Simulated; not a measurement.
# Dielectric function of CuI

Marshite (CuI), cubic, space group F4̄3m (No. 216), with a = 6.063 Å. The program computed the response with PBE, from independent transitions between the bands, on a mesh of 10 × 10 × 10 k-points, with Gaussian lines of 0.74 eV full width.

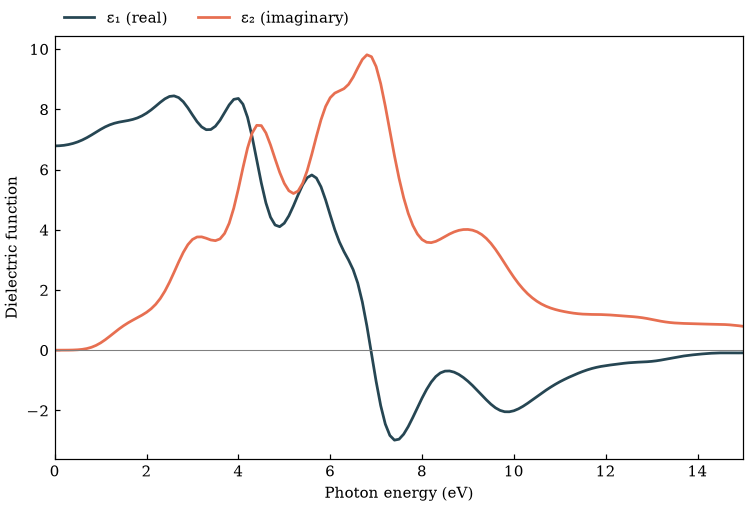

With the ions held still, the dielectric constant at zero frequency is 6.78; its root, 2.60, is the refractive index between the lattice vibrations and the gap. ε₂ is largest at 6.8 eV, where it reaches 9.81, with a further clear peak at 4.4 eV. ε₁ turns negative at 6.9 eV. The smallest vertical gap on the mesh is 1.12 eV.

Small bumps, above all near the onset, can be left over from the k-mesh. Excitons are missing, so measured absorption is stronger near its onset. Local fields are left out too. Two errors of the gap work against each other: PBE as a rule makes it too small, and leaving out spin–orbit coupling, which is sizeable for I, as a rule makes it too large.

Measured cost: 3.1 s on 16 threads of Arm Neoverse V2, shared host (SCF and optical response, PBE, CuI, 2 atoms, k-mesh 4×4×4, cutoff 420 eV, dense mesh 10×10×10).
